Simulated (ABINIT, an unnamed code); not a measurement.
# W (Tungsten): phonons and their coupling to the electrons, part 3 of 6

Aim: phonons of metallic W (Tungsten) and how strongly they couple to the electrons.

ABINIT 10.8.3; DFT PBE, scalar-relativistic, plane waves, PseudoDojo norm-conserving pseudopotentials.

So far. Step 3 (Relaxation): The volume changes by +1.9 % in this run and stands +1.9 % from the first cell. Step 4 (Ground state): The cell stands at -0.23 GPa: the relaxation ran with a smoothed and higher cutoff, and the difference is a stress of the finite basis. The relaxed cell has a = 3.184 Å (conventional setting).

## 6. Phonons on a q mesh

Linear response treats each wavevector of the 4×4×4 mesh in the unit cell; the first-order potentials are kept for the electron-phonon matrix elements.

Contents of dfpt_q.abi:

```
ndtset 7

# wavevectors
qpt1 0.25 0.0 0.0
qpt2 0.5 0.0 0.0
qpt3 0.25 0.25 0.0
qpt4 0.25 0.25 0.25
qpt5 -0.25 0.25 0.25
qpt6 0.5 0.5 0.25
qpt7 0.5 0.5 0.5

# displacements
getwfk_filepath "gso_WFK"
getwfq_filepath "gso_WFK"
kptopt 3
nqpt 1
rfphon 1
rfatpol 1 1
rfdir 1 1 1
tolvrs 1.0d-10
prtwf 0
prtpot 1

# basis, mesh and filling
ecut 31.0
ngkpt 12 12 12
nshiftk 1
shiftk 0.0 0.0 0.0
istwfk *1
occopt 7
tsmear 0.01
nband 13
nstep 100
diemac 1000000.0
prtebands 0
prtgsr 0

# cell and atoms
acell 5.211158293 5.211158293 5.211158293
rprim 
    -0.5773502692 0.5773502692 0.5773502692
    0.5773502692 -0.5773502692 0.5773502692
    0.5773502692 0.5773502692 -0.5773502692
ntypat 1
znucl 74
natom 1
typat 1
xred 
    0.0 0.0 0.0
pp_dirpath "./pseudo"
pseudos "W.upf"
```

The run is started by

```console
OMP_NUM_THREADS=1 mpirun -n 4 abinit dfpt_q.abi > dfpt_q.log
```

Numbers of over 12 decimals in the logs are rounded to 6 here.

dfpt_q.abo, the main output file:

```text
[banners, grids, parts of the stress and lines that vanish by symmetry left out]
- input  file    -> dfpt_q.abi
- output file    -> dfpt_q.abo
- root for input  files -> dfpt_qi
[...]
DATASET    1 : space group Im -3 m (#229); Bravais cI (body-center cubic)
[...]
nfft =       27000          nkpt =        1728
[...]
DATASET    2 : space group Im -3 m (#229); Bravais cI (body-center cubic)
[...]
nfft =       27000          nkpt =        1728
[...]
DATASET    3 : space group Im -3 m (#229); Bravais cI (body-center cubic)
[...]
nfft =       27000          nkpt =        1728
[...]
DATASET    4 : space group Im -3 m (#229); Bravais cI (body-center cubic)
[...]
nfft =       27000          nkpt =        1728
[...]
DATASET    5 : space group Im -3 m (#229); Bravais cI (body-center cubic)
[...]
nfft =       27000          nkpt =        1728
[...]
DATASET    6 : space group Im -3 m (#229); Bravais cI (body-center cubic)
[...]
nfft =       27000          nkpt =        1728
[...]
DATASET    7 : space group Im -3 m (#229); Bravais cI (body-center cubic)
[...]
nfft =       27000          nkpt =        1728
[...]
== DATASET  1 ==================================================================
[...]
cutoff_energies: {ecut:  31.0, pawecutdg:  -1.0, }
[...]
Perturbation : displacement of atom   1   along direction   1
[...]
-ETOT  1   16.859619477536     -1.746E+03 3.867E+00 2.924E+05
 ETOT  2   32.115865405583      1.526E+01 4.385E-01 6.165E+05
 ETOT  3   3.960418     -2.816E+01 1.168E-01 3.253E+03
 ETOT  4   3.801719     -1.587E-01 1.957E-03 1.312E+01
 ETOT  5   3.801108     -6.110E-04 1.442E-04 2.964E-02
[...]
At SCF step   11       vres2   =  1.11E-11 < tolvrs=  1.00E-10 =>converged.
[...]
Perturbation : displacement of atom   1   along direction   2
[...]
-ETOT  1   2.220853     -1.383E+03 3.582E+00 2.576E+02
[...]
At SCF step    9       vres2   =  2.15E-11 < tolvrs=  1.00E-10 =>converged.
[...]
Phonon wavevector (reduced coordinates) :  0.25000  0.00000  0.00000
 Phonon energies in Hartree :
[...]
Phonon frequencies in cm-1    :
-  9.805715E+01  9.863655E+01  1.592794E+02
[...]
== DATASET  2 ==================================================================
[...]
cutoff_energies: {ecut:  31.0, pawecutdg:  -1.0, }
[...]
Perturbation : displacement of atom   1   along direction   1
[...]
-ETOT  1   10.097944528554     -1.737E+03 3.597E+00 2.119E+04
[...]
At SCF step    9       vres2   =  4.94E-11 < tolvrs=  1.00E-10 =>converged.
[...]
Perturbation : displacement of atom   1   along direction   2
[...]
-ETOT  1   4.090643     -1.397E+03 3.589E+00 2.673E+02
[...]
At SCF step    8       vres2   =  2.04E-11 < tolvrs=  1.00E-10 =>converged.
[...]
Phonon wavevector (reduced coordinates) :  0.50000  0.00000  0.00000
 Phonon energies in Hartree :
[...]
Phonon frequencies in cm-1    :
-  1.247762E+02  1.470349E+02  2.165136E+02
[...]
== DATASET  3 ==================================================================
[...]
cutoff_energies: {ecut:  31.0, pawecutdg:  -1.0, }
[...]
Perturbation : displacement of atom   1   along direction   1
[...]
-ETOT  1   7.510392     -1.554E+03 4.296E+00 1.269E+04
[...]
Perturbation : displacement of atom   1   along direction   3
[...]
-ETOT  1   4.614201     -1.397E+03 5.008E+00 6.139E+02
[...]
Phonon wavevector (reduced coordinates) :  0.25000  0.25000  0.00000
 Phonon energies in Hartree :
[...]
Phonon frequencies in cm-1    :
-  1.467655E+02  1.641765E+02  1.923809E+02
[...]
== DATASET  4 ==================================================================
[...]
cutoff_energies: {ecut:  31.0, pawecutdg:  -1.0, }
[...]
Perturbation : displacement of atom   1   along direction   1
[...]
-ETOT  1   6.977104     -1.567E+03 6.099E+00 4.846E+03
[...]
Phonon wavevector (reduced coordinates) :  0.25000  0.25000  0.25000
 Phonon energies in Hartree :
[...]
Phonon frequencies in cm-1    :
-  1.740106E+02  1.740106E+02  1.740106E+02
[...]
== DATASET  5 ==================================================================
[...]
cutoff_energies: {ecut:  31.0, pawecutdg:  -1.0, }
[...]
Perturbation : displacement of atom   1   along direction   1
[...]
-ETOT  1   8.939860     -1.565E+03 3.808E+00 4.482E+04
[...]
Phonon wavevector (reduced coordinates) : -0.25000  0.25000  0.25000
 Phonon energies in Hartree :
[...]
Phonon frequencies in cm-1    :
-  1.274363E+02  1.274363E+02  1.962448E+02
[...]
== DATASET  6 ==================================================================
[...]
cutoff_energies: {ecut:  31.0, pawecutdg:  -1.0, }
[...]
Perturbation : displacement of atom   1   along direction   1
[...]
-ETOT  1   8.250035     -1.642E+03 4.663E+00 9.217E+03
[...]
Perturbation : displacement of atom   1   along direction   3
[...]
-ETOT  1   7.626170     -1.490E+03 4.757E+00 7.574E+03
[...]
At SCF step   11       vres2   =  1.91E-12 < tolvrs=  1.00E-10 =>converged.
[...]
Phonon wavevector (reduced coordinates) :  0.50000  0.50000  0.25000
 Phonon energies in Hartree :
[...]
Phonon frequencies in cm-1    :
-  1.501748E+02  1.831281E+02  1.986562E+02
[...]
== DATASET  7 ==================================================================
[...]
cutoff_energies: {ecut:  31.0, pawecutdg:  -1.0, }
[...]
Perturbation : displacement of atom   1   along direction   1
[...]
-ETOT  1   6.844802     -1.567E+03 4.608E+00 2.861E+03
[...]
ETOT  8   5.862743     -1.289E-09 4.239E-10 2.344E-10
 ETOT  9   5.862743      1.364E-12 1.074E-11 7.640E-13
 At SCF step    9       vres2   =  7.64E-13 < tolvrs=  1.00E-10 =>converged.
[...]
Phonon wavevector (reduced coordinates) :  0.50000  0.50000  0.50000
 Phonon energies in Hartree :
[...]
Phonon frequencies in cm-1    :
-  1.761524E+02  1.761524E+02  1.761524E+02
[...]
fcart7     0.0000000000E+00  0.0000000000E+00  0.0000000000E+00
       
================================================================================
```

This step gave:

```
lowest mode on the q mesh (acoustic ones at the zone centre apart) : 98.06 cm⁻¹
```

Frequencies (cm⁻¹) before the sum rule at the irreducible wavevectors but Γ, which is solved apart; negative means imaginary. Frequencies by wavevector:

```
  q (fractions)  star  mode 1  mode 2  mode 3
       0.25 0 0    12   98.06   98.64   159.3
        0.5 0 0     6   124.8     147   216.5
    0.25 0.25 0    24   146.8   164.2   192.4
 0.25 0.25 0.25     2     174     174     174
-0.25 0.25 0.25     6   127.4   127.4   196.2
   0.5 0.5 0.25    12   150.2   183.1   198.7
    0.5 0.5 0.5     1   176.2   176.2   176.2
```

## 7. Interpolated phonon bands

anaddb transforms the dynamical matrices to force constants and back along the path; points of the mesh come back as solved, but for the sum rule and, in polar crystals, the LO-TO term at Γ; the rest is interpolation.

Contents of anaddb.abi:

```
ddb_filepath "all_DDB"
output_file "anaddb.abo"
outdata_prefix "anaddb"
ifcflag 1
ngqpt 4 4 4
nqshft 1
q1shft 0.0 0.0 0.0
asr 1
chneut 0
dipdip 0
dipquad 0
quadquad 0
enunit 0
eivec 0
nph1l 62
qph1l 
    0.0 0.0 0.0 1.0
    0.05 -0.05 0.05 1.0
    0.1 -0.1 0.1 1.0
    0.15 -0.15 0.15 1.0
    0.2 -0.2 0.2 1.0
    0.25 -0.25 0.25 1.0
    0.3 -0.3 0.3 1.0
    0.35 -0.35 0.35 1.0
    0.4 -0.4 0.4 1.0
    0.45 -0.45 0.45 1.0
    0.5 -0.5 0.5 1.0
    0.45 -0.45 0.5 1.0
    0.4 -0.4 0.5 1.0
    0.35 -0.35 0.5 1.0
    0.3 -0.3 0.5 1.0
    0.25 -0.25 0.5 1.0
    0.2 -0.2 0.5 1.0
    0.15 -0.15 0.5 1.0
    0.1 -0.1 0.5 1.0
    0.05 -0.05 0.5 1.0
    0.0 0.0 0.5 1.0
    0.0 0.0 0.45 1.0
    0.0 0.0 0.4 1.0
    0.0 0.0 0.35 1.0
    0.0 0.0 0.3 1.0
    0.0 0.0 0.25 1.0
    0.0 0.0 0.2 1.0
    0.0 0.0 0.15 1.0
    0.0 0.0 0.1 1.0
    0.0 0.0 0.05 1.0
    0.0 0.0 0.0 1.0
    0.025 0.025 0.025 1.0
    0.05 0.05 0.05 1.0
    0.075 0.075 0.075 1.0
    0.1 0.1 0.1 1.0
    0.125 0.125 0.125 1.0
    0.15 0.15 0.15 1.0
    0.175 0.175 0.175 1.0
    0.2 0.2 0.2 1.0
    0.225 0.225 0.225 1.0
    0.25 0.25 0.25 1.0
    0.275 0.175 0.275 1.0
    0.3 0.1 0.3 1.0
    0.325 0.025 0.325 1.0
    0.35 -0.05 0.35 1.0
    0.375 -0.125 0.375 1.0
    0.4 -0.2 0.4 1.0
    0.425 -0.275 0.425 1.0
    0.45 -0.35 0.45 1.0
    0.475 -0.425 0.475 1.0
    0.5 -0.5 0.5 1.0
    0.25 0.25 0.25 1.0
    0.225 0.225 0.275 1.0
    0.2 0.2 0.3 1.0
    0.175 0.175 0.325 1.0
    0.15 0.15 0.35 1.0
    0.125 0.125 0.375 1.0
    0.1 0.1 0.4 1.0
    0.075 0.075 0.425 1.0
    0.05 0.05 0.45 1.0
    0.025 0.025 0.475 1.0
    0.0 0.0 0.5 1.0
```

Contents of mrgddb.in:

```
all_DDB
merged
8
dfpt_gammao_DDB
dfpt_qo_DS1_DDB
dfpt_qo_DS2_DDB
dfpt_qo_DS3_DDB
dfpt_qo_DS4_DDB
dfpt_qo_DS5_DDB
dfpt_qo_DS6_DDB
dfpt_qo_DS7_DDB
```

The run is started by

```console
mrgddb < mrgddb.in > mrgddb.log
OMP_NUM_THREADS=1 anaddb anaddb.abi > anaddb.log
```

anaddb.abo, the main output file:

```text
[banners, grids, parts of the stress and lines that vanish by symmetry left out]
-outvars_anaddb: echo values of input variables ----------------------

 Flags :
[...]
Phonon wavevector (reduced coordinates) :  0.00000  0.00000  0.00000
 Phonon energies in Hartree :
[...]
Phonon frequencies in cm-1    :
-  0.000000E+00  0.000000E+00  0.000000E+00
[...]
Phonon wavevector (reduced coordinates) :  0.05000 -0.05000  0.05000
 Phonon energies in Hartree :
[...]
Phonon frequencies in cm-1    :
-  3.176758E+01  3.176758E+01  4.958657E+01
[...]
Phonon wavevector (reduced coordinates) :  0.10000 -0.10000  0.10000
 Phonon energies in Hartree :
[...]
Phonon frequencies in cm-1    :
-  6.159629E+01  6.159629E+01  9.599000E+01
[...]
Phonon wavevector (reduced coordinates) :  0.15000 -0.15000  0.15000
 Phonon energies in Hartree :
[...]
Phonon frequencies in cm-1    :
-  8.787564E+01  8.787564E+01  1.369647E+02
  Phonon wavevector (reduced coordinates) :  0.20000 -0.20000  0.20000
 Phonon energies in Hartree :
[...]
Phonon frequencies in cm-1    :
-  1.097469E+02  1.097469E+02  1.710063E+02
  Phonon wavevector (reduced coordinates) :  0.25000 -0.25000  0.25000
 Phonon energies in Hartree :
[...]
Phonon frequencies in cm-1    :
-  1.274412E+02  1.274412E+02  1.962479E+02
  Phonon wavevector (reduced coordinates) :  0.30000 -0.30000  0.30000
 Phonon energies in Hartree :
[...]
Phonon frequencies in cm-1    :
-  1.420993E+02  1.420993E+02  2.100334E+02
  Phonon wavevector (reduced coordinates) :  0.35000 -0.35000  0.35000
 Phonon energies in Hartree :
[...]
Phonon frequencies in cm-1    :
-  1.548481E+02  1.548481E+02  2.104010E+02
  Phonon wavevector (reduced coordinates) :  0.40000 -0.40000  0.40000
 Phonon energies in Hartree :
[...]
Phonon frequencies in cm-1    :
-  1.657027E+02  1.657027E+02  1.989985E+02
  Phonon wavevector (reduced coordinates) :  0.45000 -0.45000  0.45000
 Phonon energies in Hartree :
[...]
Phonon frequencies in cm-1    :
-  1.733582E+02  1.733582E+02  1.835406E+02
  Phonon wavevector (reduced coordinates) :  0.50000 -0.50000  0.50000
 Phonon energies in Hartree :
[...]
Phonon frequencies in cm-1    :
-  1.761560E+02  1.761560E+02  1.761560E+02
  Phonon wavevector (reduced coordinates) :  0.45000 -0.45000  0.50000
 Phonon energies in Hartree :
[...]
Phonon frequencies in cm-1    :
-  1.747441E+02  1.773895E+02  1.774508E+02
  Phonon wavevector (reduced coordinates) :  0.40000 -0.40000  0.50000
 Phonon energies in Hartree :
[...]
Phonon frequencies in cm-1    :
-  1.707506E+02  1.806165E+02  1.808844E+02
  Phonon wavevector (reduced coordinates) :  0.35000 -0.35000  0.50000
 Phonon energies in Hartree :
[...]
Phonon frequencies in cm-1    :
-  1.648083E+02  1.838730E+02  1.860898E+02
[...]
Phonon wavevector (reduced coordinates) :  0.17500  0.17500  0.32500
 Phonon energies in Hartree :
[...]
Phonon frequencies in cm-1    :
-  1.646922E+02  1.690944E+02  1.867751E+02
  Phonon wavevector (reduced coordinates) :  0.15000  0.15000  0.35000
 Phonon energies in Hartree :
[...]
Phonon frequencies in cm-1    :
-  1.614796E+02  1.644866E+02  1.922676E+02
  Phonon wavevector (reduced coordinates) :  0.12500  0.12500  0.37500
 Phonon energies in Hartree :
[...]
Phonon frequencies in cm-1    :
-  1.580474E+02  1.581390E+02  1.980742E+02
  Phonon wavevector (reduced coordinates) :  0.10000  0.10000  0.40000
 Phonon energies in Hartree :
[...]
Phonon frequencies in cm-1    :
-  1.500334E+02  1.548137E+02  2.037847E+02
  Phonon wavevector (reduced coordinates) :  0.07500  0.07500  0.42500
 Phonon energies in Hartree :
[...]
Phonon frequencies in cm-1    :
-  1.412312E+02  1.517510E+02  2.089161E+02
  Phonon wavevector (reduced coordinates) :  0.05000  0.05000  0.45000
 Phonon energies in Hartree :
[...]
Phonon frequencies in cm-1    :
-  1.329831E+02  1.492532E+02  2.129914E+02
  Phonon wavevector (reduced coordinates) :  0.02500  0.02500  0.47500
 Phonon energies in Hartree :
[...]
Phonon frequencies in cm-1    :
-  1.269899E+02  1.476120E+02  2.156124E+02
  Phonon wavevector (reduced coordinates) :  0.00000  0.00000  0.50000
 Phonon energies in Hartree :
[...]
Phonon frequencies in cm-1    :
-  1.247812E+02  1.470392E+02  2.165165E+02
-
```

Numbers from this step:

| Property | Result |
| --- | --- |
| lowest frequency on the path | 0 cm⁻¹ |

Anaddb. The phonon branches at the labelled points (cm⁻¹):

| point | branch 1 | branch 2 | branch 3 |
| --- | --- | --- | --- |
| Γ | 0 | 0 | 0 |
| H | 176 | 176 | 176 |
| N | 125 | 147 | 216 |
| Γ | 0 | 0 | 0 |
| P | 174 | 174 | 174 |
| H | 176 | 176 | 176 |
| jump to P | 174 | 174 | 174 |
| N | 125 | 147 | 216 |

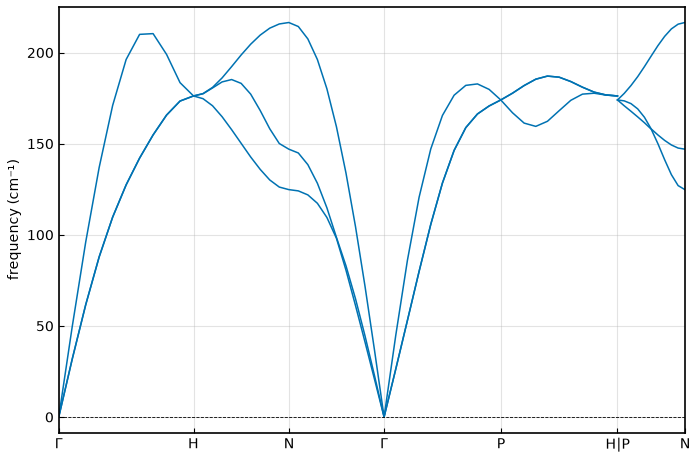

Phonon branches along the path.

All branches are real along the path.

## 8. Sums over the zone

Sums over the zone need many more wavevectors than were solved, so the interpolation is sampled on a dense mesh.

Contents of anaddb.abi:

```
ddb_filepath "all_DDB"
output_file "anaddb.abo"
outdata_prefix "anaddb"
ifcflag 1
ngqpt 4 4 4
nqshft 1
q1shft 0.0 0.0 0.0
asr 1
chneut 0
dipdip 0
dipquad 0
quadquad 0
prtdos 2
ng2qpt 20 20 20
dosdeltae 4.5563e-06
ntemper 11
temperinc 100.0
tempermin 0.0
```

The run is started by

```console
OMP_NUM_THREADS=1 anaddb anaddb.abi > anaddb.log
```

anaddb.abo, the main output file:

```text
[banners, grids, parts of the stress and lines that vanish by symmetry left out]
-outvars_anaddb: echo values of input variables ----------------------

 Flags :
     ifcflag         1
 Miscellaneous information :
         asr         1
      chneut         0
 Interatomic Force Constants Inputs :
      dipdip         0
     dipquad         0
    quadquad         0
      ifcana         0
      ifcout         0
 Description of grid 1 :
        brav         1
       ngqpt         4         4         4
      nqshft         1
      q1shft
                     0.00000000E+00  0.00000000E+00  0.00000000E+00
 Phonon DOS information :
   dosdeltae  4.55630000E-06
    dossmear  4.55633525E-06
 Description of grid 2 (Fourier interp. or BZ sampling):
      ng2qpt        20        20        20
      ngrids         4
      q2shft         0.00000000E+00  0.00000000E+00  0.00000000E+00

================================================================================

 read the DDB information and perform some checks

  ==== Info on the Cryst% object ====
 Real(R)+Recip(G) space primitive vectors, cartesian coordinates (Bohr,Bohr^-1):
 R(1)= -3.0086636  3.0086636  3.0086636  G(1)=  0.0000000  0.1661867  0.1661867
 R(2)=  3.0086636 -3.0086636  3.0086636  G(2)=  0.1661867  0.0000000  0.1661867
 R(3)=  3.0086636  3.0086636 -3.0086636  G(3)=  0.1661867  0.1661867  0.0000000
 Unit cell volume ucvol=  1.0893838E+02 bohr^3
 Angles (23,13,12)=  1.09471221E+02  1.09471221E+02  1.09471221E+02 degrees
 Time-reversal symmetry is present
 Reduced atomic positions [iatom, xred, symbol]:
    1)    0.0000000  0.0000000  0.0000000   W

 DDB file with 8 blocks has been read.

================================================================================

 Calculation of the interatomic forces

       Homogeneous q point set in the B.Z.
 Grid q points  :       64
  1)   0.00000000E+00  0.00000000E+00  0.00000000E+00
  2)   2.50000000E-01  0.00000000E+00  0.00000000E+00
  3)   5.00000000E-01  0.00000000E+00  0.00000000E+00
  4)  -2.50000000E-01  0.00000000E+00  0.00000000E+00
  5)   0.00000000E+00  2.50000000E-01  0.00000000E+00
  6)   2.50000000E-01  2.50000000E-01  0.00000000E+00
  7)   5.00000000E-01  2.50000000E-01  0.00000000E+00
  8)  -2.50000000E-01  2.50000000E-01  0.00000000E+00
  9)   0.00000000E+00  5.00000000E-01  0.00000000E+00
 10)   2.50000000E-01  5.00000000E-01  0.00000000E+00
 11)   5.00000000E-01  5.00000000E-01  0.00000000E+00
 12)  -2.50000000E-01  5.00000000E-01  0.00000000E+00
 13)   0.00000000E+00 -2.50000000E-01  0.00000000E+00
 14)   2.50000000E-01 -2.50000000E-01  0.00000000E+00
[...]
58)   2.50000000E-01  5.00000000E-01 -2.50000000E-01
 59)   5.00000000E-01  5.00000000E-01 -2.50000000E-01
 60)  -2.50000000E-01  5.00000000E-01 -2.50000000E-01
 61)   0.00000000E+00 -2.50000000E-01 -2.50000000E-01
 62)   2.50000000E-01 -2.50000000E-01 -2.50000000E-01
 63)   5.00000000E-01 -2.50000000E-01 -2.50000000E-01
 64)  -2.50000000E-01 -2.50000000E-01 -2.50000000E-01

 The interatomic forces have been obtained

================================================================================

 Calculation of phonon density of states

 Average speed of sound partial sums:     0.1520372838E-02 (at units)
-                                   =           3.3261 [km/s]

 Debye frequency from partial sums:     0.1240814318E-02 (Ha)
-                                 =     0.8164166018E+01 (THz)
-Debye temperature from partial sums:     0.3918181721E+03 (K)

 Average speed of sound:     0.1633269268E-02 (at units)
-                      =           3.5731 [km/s]

 Debye frequency from DOS:     0.1332951920E-02 (Ha)
-                        =     0.8770402316E+01 (THz)
-Debye temperature from DOS:     0.4209129257E+03 (K)

-
```

Read from the output:

```
share of modes beyond 3i cm⁻¹ on the dense interpolated mesh : 0
zero-point energy per atom                                   : 29.12 meV
heat capacity at 300 K                                       : 23.75 J/(mol atoms K)
vibrational entropy at 300 K                                 : 33.44 J/(mol atoms K)
```

The phonon density of states has structure finer than the step of the table below, so its rows give means over 25 cm⁻¹, whole bins alone (the curve runs from -30 to 247 cm⁻¹). Peaks (cm⁻¹: height): 158.0: 0.0410, 204.0: 0.0358.

Tetrahedra. Table of phonon density of states by wavenumber; means over each step:

```
wavenumber (cm⁻¹)  phonon density of states (1/cm⁻¹/cell)
                0                                  6.1e-6
               25                                  2.7e-4
               50                                 0.00126
               75                                 0.00320
              100                                 0.00723
              125                                  0.0198
              150                                  0.0354
              175                                  0.0255
              200                                  0.0266
              225                                  6.7e-4
```

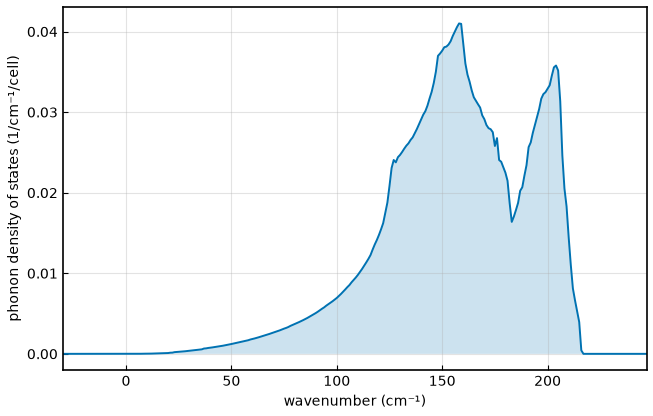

Phonon density of states against wavenumber.

Harmonic thermodynamic functions per atom, summed over the density of states scaled to three modes an atom; melting is ignored. Thermodynamic functions:

```
T (K)  F_vib (meV/atom)  S (J/mol-atom/K)  C_V (J/mol-atom/K)
    0             29.12                 0                   0
   50             28.85             2.234               6.381
  100             25.69             10.24               16.56
  200              7.43             24.06               22.38
  300            -22.65             33.44               23.75
  400            -61.05             40.36               24.27
  500            -105.8              45.8               24.51
  600            -155.7             50.28               24.64
  700            -209.8             54.09               24.72
  800            -267.6             57.39               24.77
  900            -328.6             60.31               24.81
 1000            -392.5             62.92               24.83
```

At 300 K the heat capacity has reached 95 % of the Dulong-Petit value.

(Continued in part 4 of 6.)

[Host names and launcher messages were left out of these logs when they were recorded.]

[Logs are printed without paths, hosts, clocks, repeated set-up lines and the standing remarks that a program may print on its own settings, such as how far it seeks lower states.]

[Hosts, paths, dates, database ids (printed as entryN), source tags and the programs' standing remarks are cut or masked in the printed files.]
